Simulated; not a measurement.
Single-point calculation of BaNi2P4

System: BaNi2P4 (Cm, 7 atoms in the cell).
Method: DFT PBE, scalar-relativistic, plane waves, PAW, no spin polarisation.

The structure derives from a Materials Project entry. Figures and captions count atoms from 1; the log counts them from 0 in places.

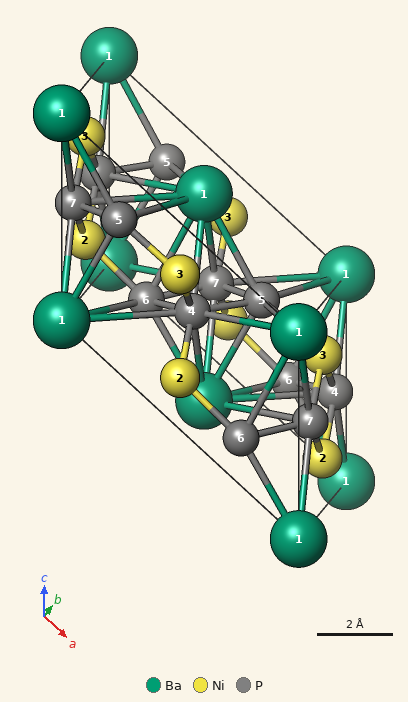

The structure (ball-and-stick view of the cell 2 times as large as that of the calculation, set on its symmetry axes, seen slightly off an axis; atoms are numbered from 1 in the order of the input).

### Input
```yaml
crystal:
  lattice:
    - [-3.2656907027, 3.2656907027, 2.8824266793]
    - [3.2656907027, -3.2656907027, 2.8824266793]
    - [3.2656907027, 3.2656907027, -2.8824266793]
  atoms:
    - { symbol: Ba, position: [0.0, 0.0, 0.0] }
    - { symbol: Ni, position: [0.25, 0.75, 0.5] }
    - { symbol: Ni, position: [0.75, 0.25, 0.5] }
    - { symbol: P, position: [0.74285339, 0.5, 0.24285339] }
    - { symbol: P, position: [0.5, 0.74285339, 0.24285339] }
    - { symbol: P, position: [0.5260197425, 0.2831663525, 0.75714661] }
    - { symbol: P, position: [0.25714661, 0.5, 0.75714661] }
basis:
  ecutwfc: 420
  fft_grid_basis: typed
kpoints:
  mp_grid: { grid: [8, 8, 8] }
hamiltonian:
  xc: pbe
  pseudopotentials: { kind: paw }
scf:
  occupations: { method: gaussian, width: 0.05 }
output:
  forces: true
  stress: true
  eigenvalues: true
  bader: true
  write_density: true
  volumetric_format: npy
```

Machine: 2 threads of Intel Xeon @ 2.50GHz (Skylake/Cascade Lake), 189 GiB of memory available, shared host.

Command:
```bash
dft run input.yaml --threads 2 --pin off --max-ram 4096MiB --backend cpu --events-out ev --progress --plain --runs-dir out
```

### The program's output
```
Engine: dft, x86_64-unknown-linux-gnu
Pseudopotentials: kind: paw
Pseudopotential: Ba, paw, valence charge 10, recommended cutoff 420 eV (normal), Ba.paw
Pseudopotential: Ni, paw, valence charge 18, recommended cutoff 420 eV (normal), Ni.paw
Pseudopotential: P, paw, valence charge 5, recommended cutoff 420 eV (normal), P.paw
Functional definition: PBE
  parameter kappa = 0.804
  parameter beta = 0.06672455060314922
  exchange = pbe_x(kappa = kappa, mu = beta*pi^2/3)
  correlation = pbe_c(beta = beta)
Crystal: 7 atoms, lattice volume = 122.961 Å³
Basis set: ecut = 420 eV, 2393 PW (Γ), exchange–correlation on 80×80×80 points (8 copies of the dense FFT grid, shifted against one another)
Bands: 40, of which v1, the nominal top of the filled ones, is band 33 counted from 1 (32 counted from 0)
Symmetry: 2 space group operations
Space group: Cm (ITA 8), of the structure as read, at distance tolerance 5.0e-5 Å
k-points: 150 of 512 (time reversal used)
Non-local potential: Ba, projectors of the file, l = 0: 3, l = 1: 2, l = 2: 2, l = 3: 2
Non-local potential: Ni, projectors of the file, l = 0: 3, l = 1: 2, l = 2: 3, l = 3: 1
Non-local potential: P, projectors of the file, l = 0: 2, l = 1: 2, l = 2: 2
PAW form: soft (Blöchl's): semilocal exchange-correlation on the pseudo side does not see the compensation charge
PAW one-centre angular grid: Ba, 194 points (default); XC on 64 Gauss nodes
PAW one-centre angular grid: Ni, 590 points (default); XC on 64 Gauss nodes
PAW one-centre angular grid: P, 110 points (default); XC on 64 Gauss nodes
Initial density: superposition of atomic densities (neutral atoms: chi_scale 0, normalization atom), corrected by the library's trained network
Initial wavefunctions: pseudopotential atomic-orbital guess
Functional: x = pbe(κ = 0.804, μ = 0.2195149727645171), c = pbe(β = 0.06672455060314922)
SCF iter   1: F=—  HF=-20656.440890 eV  |F-HF|=—  |Δ(HF+E_count)|=         —  Δρ=4.93e-3  dr2=1.78e-2  ethr=1.77e-3  ⟨swp⟩=10.0  Hψ=31512  notcnv=0  defer=6
preconditioner: auto → Kerker (q_TF=auto, 2.460 Å⁻¹)  [metal: Δε(μ)=0.003 eV  Ē_g=8.188 eV  σ=0.050 eV  W_gap=0.04  n_scr=34 (ndim 8)  ℏωp=23.2 eV  f_vac=0.000  D(μ)=3.07/eV (n_scr^D=16)]
SCF iter   2: F=—  HF=-20656.438549 eV  |F-HF|=—  |Δ(HF+E_count)|=   2.34e-3  Δρ=3.35e-3  dr2=1.18e-2  ethr=2.69e-5  ⟨swp⟩=2.0  Hψ=12396  notcnv=0  defer=114
SCF iter   3: F=—  HF=-20656.437444 eV  |F-HF|=—  |Δ(HF+E_count)|=   1.10e-3  Δρ=2.53e-3  dr2=5.18e-3  ethr=1.79e-5  ⟨swp⟩=2.0  Hψ=9095  notcnv=0  defer=114
SCF iter   4: F=—  HF=-20656.436980 eV  |F-HF|=—  |Δ(HF+E_count)|=   4.64e-4  Δρ=5.36e-4  dr2=2.81e-4  ethr=7.84e-6  ⟨swp⟩=2.1  Hψ=7063  notcnv=0  defer=114
SCF iter   5: F=—  HF=-20656.436967 eV  |F-HF|=—  |Δ(HF+E_count)|=   1.30e-5  Δρ=2.64e-4  dr2=8.17e-5  ethr=4.25e-7  ⟨swp⟩=2.0  Hψ=9930  notcnv=0  defer=114
SCF iter   6: F=—  HF=-20656.436963 eV  |F-HF|=—  |Δ(HF+E_count)|=   4.03e-6  Δρ=6.55e-5  dr2=6.90e-6  ethr=1.24e-7  ⟨swp⟩=1.6  Hψ=6395  notcnv=0  defer=114
SCF iter   7: F=—  HF=-20656.436963 eV  |F-HF|=—  |Δ(HF+E_count)|=   2.41e-8  Δρ=3.49e-5  dr2=1.11e-6  ethr=1.05e-8  ⟨swp⟩=2.1  Hψ=9638  notcnv=0  defer=114
SCF iter   8: F=-20656.436963 eV  HF=-20656.436963 eV  |F-HF|=5.38e-8  |Δ(HF+E_count)|=   8.40e-8  Δρ=7.57e-6  dr2=5.85e-8  ethr=1.52e-10  ⟨swp⟩=11.2  Hψ=39418  notcnv=0
SCF 1 converged in 8 iterations: F = -20656.436963 eV  dr2 = 5.85e-8
  greatest PAW one-centre occupation: 1.001 electrons in one spin orbital (limit 2), on the Ni atom at site 2 (counted from 0), in its partial waves of l = 1
```

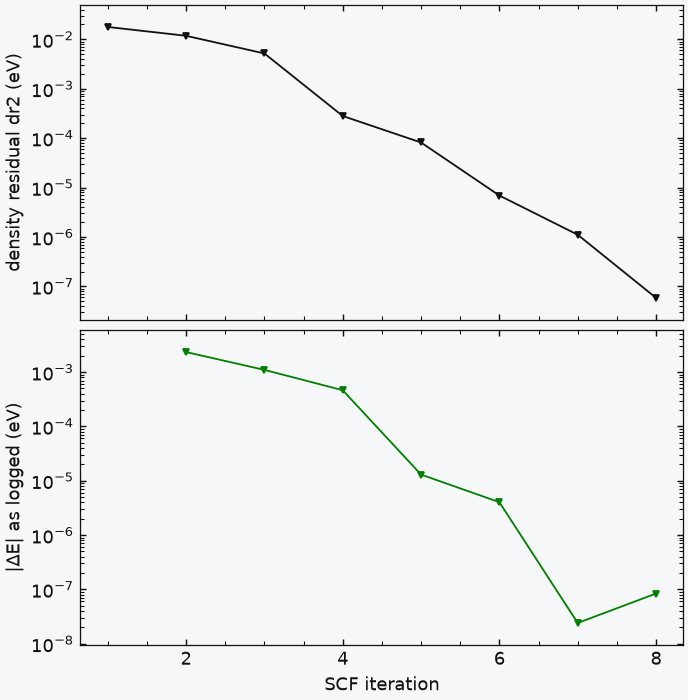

Convergence of the self-consistent field: density residual dr2 and size of the energy change against the SCF iteration. The residual falls at every step.

```
SCF converged after 8 iterations
Free energy (F): -20656.436963 eV
Harris-Foulkes:  -20656.436963 eV  (|F-HF|=5.38e-8)
Internal energy: -20656.433248 eV  (E = F + TS)
E sigma→0 (E₀):  -20656.435106 eV
Entropy (-TS):   -0.003715 eV (-0.531 meV/atom)
Fermi energy:    11.284141 eV
--- Per-component energies (eV) ---
  E_band       = -759.765339
  E_kinetic    = 1028.185779
  E_local      = -11037.463548  (includes V_loc(G=0)·N_el)
  E_nonlocal   = 1461.665381
  E_hartree    = 4756.575034
  E_xc         = -589.869568
  E_vxc        = -605.885953  (∫ρ·V_xc dr)
  E_paw        = -10764.071988  (= ΣΔE_a)
  E_vpaw       = -1119.424118  (= ΣTr[D̂ρ^β])
  E_aug_tail   = 0.000991  (compensation charges beyond the density's cutoff)
  E_ewald      = -5511.455330
  E_smearing   = -0.003715  (= −TS)
  E_closure    = -0.000000  (closes the sum)
  Σ components = -20656.436963   (vs F -20656.436963, Δ=0.00e0)
--- Forces (eV/Å), atoms counted from 1 ---
  atom   1  Ba     0.03923313     0.00000000     0.26271367
  atom   2  Ni     0.18444826     0.00000000     0.27631742
  atom   3  Ni    -0.42959621     0.00000000     0.38931107
  atom   4  P     -0.02576432    -0.04529392     0.23466757
  atom   5  P     -0.01961608     0.00000000    -0.13538742
  atom   6  P      0.27706466     0.00000000    -1.26229387
  atom   7  P     -0.02576432     0.04529392     0.23466757
  max |Σ_I F_I| component: 5.12e-6 eV/Å
--- Stress (GPa, compression-positive) ---
        2.565671       0.000000      -0.791432
        0.000000       1.934009       0.000000
       -0.791432       0.000000       1.671400
  P = ⅓ Tr σ = 2.0570 GPa (20.570 kbar)
--- Band table (eV; the first three rows and the last of 150) ---
  k-point 0: bands = ["-92.2979", "-92.0911", "-52.7663", "-52.7059", "-52.6499", "-52.5183", "-52.5154", "-52.4588", "-16.1893", "-3.1563", "-1.7208", "-1.5228", "-1.5226", "0.5522", "0.5532", "2.9590", "3.5537", "5.1426", "7.3275", "7.3787", "7.3932", "7.5938", "7.7494", "7.8346", "8.5554", "9.0021", "9.0210", "9.1025", "9.2819", "9.5194", "9.5551", "9.8409", "10.4344", "10.5436", "12.9153", "14.2933", "14.2938", "14.5744", "15.7507", "15.8371"]
  k-point 1: bands = ["-92.2979", "-92.0911", "-52.7663", "-52.7059", "-52.6499", "-52.5183", "-52.5154", "-52.4588", "-16.1886", "-3.1282", "-1.7285", "-1.5384", "-1.5192", "0.3817", "0.5239", "3.0219", "3.8176", "5.2597", "6.9458", "7.2773", "7.4321", "7.5187", "7.6980", "8.1647", "8.6113", "8.8573", "8.9071", "9.1260", "9.2739", "9.5492", "9.6717", "10.0053", "10.4646", "10.6546", "13.0310", "13.6182", "14.4410", "14.8903", "15.5947", "15.7829"]
  k-point 2: bands = ["-92.2979", "-92.0911", "-52.7663", "-52.7059", "-52.6499", "-52.5183", "-52.5154", "-52.4588", "-16.1868", "-3.0312", "-1.7604", "-1.6543", "-1.5115", "0.1457", "0.4625", "3.1632", "4.3732", "5.4986", "6.5110", "6.9869", "7.2278", "7.4736", "7.6827", "8.5062", "8.5633", "8.7456", "8.8850", "9.1729", "9.2509", "9.5852", "10.0298", "10.2043", "10.6724", "10.9746", "12.8421", "13.1112", "14.6263", "15.2127", "15.3404", "15.7648"]
  k-point 149: bands = ["-92.2979", "-92.0911", "-52.7663", "-52.7059", "-52.6499", "-52.5183", "-52.5154", "-52.4588", "-16.1805", "-2.6322", "-1.9099", "-1.8620", "-1.7728", "0.6072", "0.6092", "1.0858", "5.3445", "5.9045", "6.7504", "7.0393", "7.0671", "8.0949", "8.1555", "8.2701", "8.4420", "8.7118", "8.9788", "9.0787", "10.1169", "10.1243", "10.1667", "11.1203", "11.1581", "12.7485", "12.7658", "13.9371", "14.1558", "14.2840", "15.0630", "15.2577"]
--- Bader charges: 7 sites ---
  site symbol  charge [e]  shift [e]
     0     Ba      1.3207     0.0000
     1     Ni      0.0192     0.0027
     2     Ni      0.0029     0.0012
     3      P     -0.3363     0.0011
     4      P     -0.3378     0.0011
     5      P     -0.3324     0.0007
     6      P     -0.3363     0.0011
  estimated error of the sums over rays = 9.0e-4 e
```

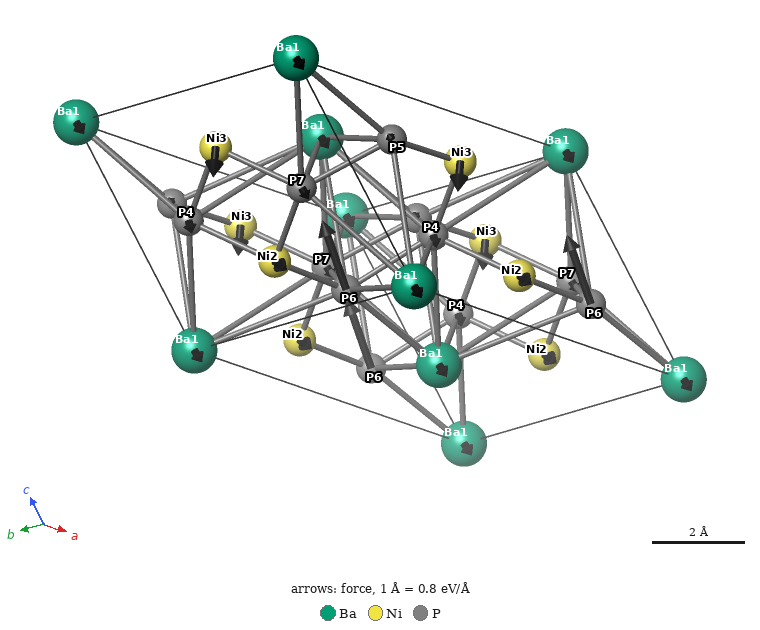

Forces on the atoms as black arrows (ball-and-stick view of the cell 2 times as large as that of the calculation, set on its symmetry axes, seen at an oblique angle; atoms are numbered from 1 in the order of the input). The largest act on P6 (1.29 eV/Å); Ni3 (0.58 eV/Å). The geometry is not a stationary point of this energy.

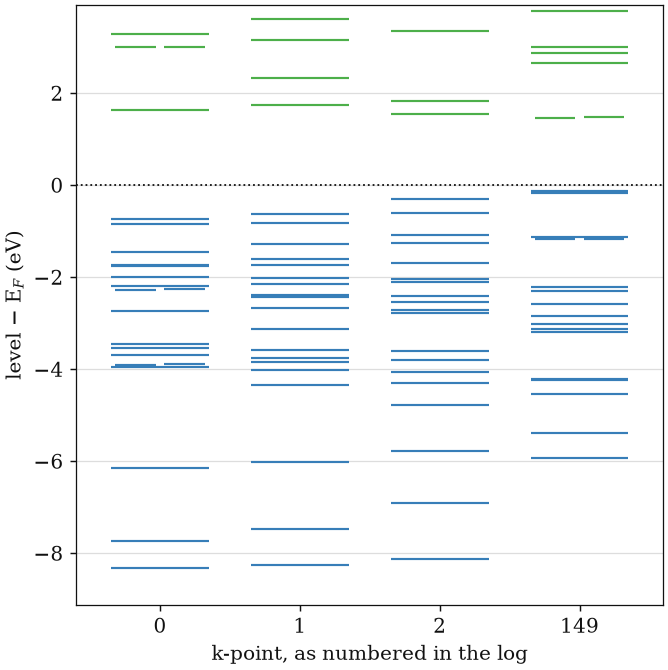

Kohn–Sham levels near the Fermi level (dotted) at the few k-points that the log prints; levels within 0.02 eV of each other stand side by side. The system is metallic on the full mesh.

### Summary

| quantity | value |
| --- | --- |
| outcome | converged |
| space group (tolerance 0.01 Å) | Cm (8) |
| electrons treated | 66 |
| free energy | −20656.4370 eV |
| Fermi energy | 11.284 eV |
| gap on the k-point mesh | none (metallic) |
| pressure | 2.06 GPa |
| largest force (length of the vector) | 1.292 eV/Å |
| wall time | 3 min (CPU time 5.8 min) |
| peak memory | 0.79 GiB |

### Remarks

The run has no spin polarisation, so a magnetic state may lie lower.
